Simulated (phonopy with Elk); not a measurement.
# BiPd: zone-centre modes as displacements

Sobolevskite (BiPd, space group P6₃/mmc, No. 194). Drawn are two of the zone-centre modes. The arrows give direction and relative size of each atom's displacement. Modes computed with LDA in Elk and phonopy from the forces in 1 × 1 × 1 supercells with displaced atoms (10 × 10 × 6 k-points for the unit cell).

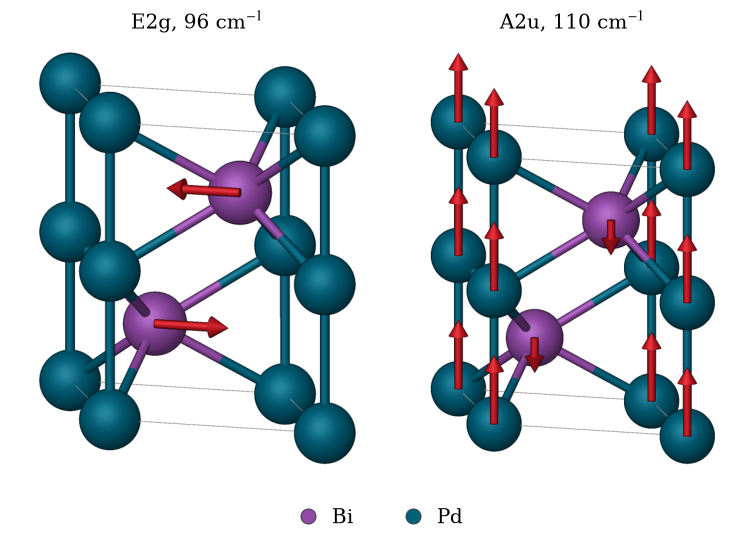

The E2g mode at 96 cm⁻¹ is twofold, so the motion can also point elsewhere; in it the Pd atoms stay at rest and the Bi atoms move. The A2u mode at 110 cm⁻¹: Pd has 66 % of the kinetic energy.

The run (Elk, forces on displaced supercells, LDA, LAPW, BiPd, 4 atoms, k-mesh 10×10×6, supercell 1×1×1) took 25 min on 4 threads of Intel Xeon 6975P-C (Granite Rapids), shared host.
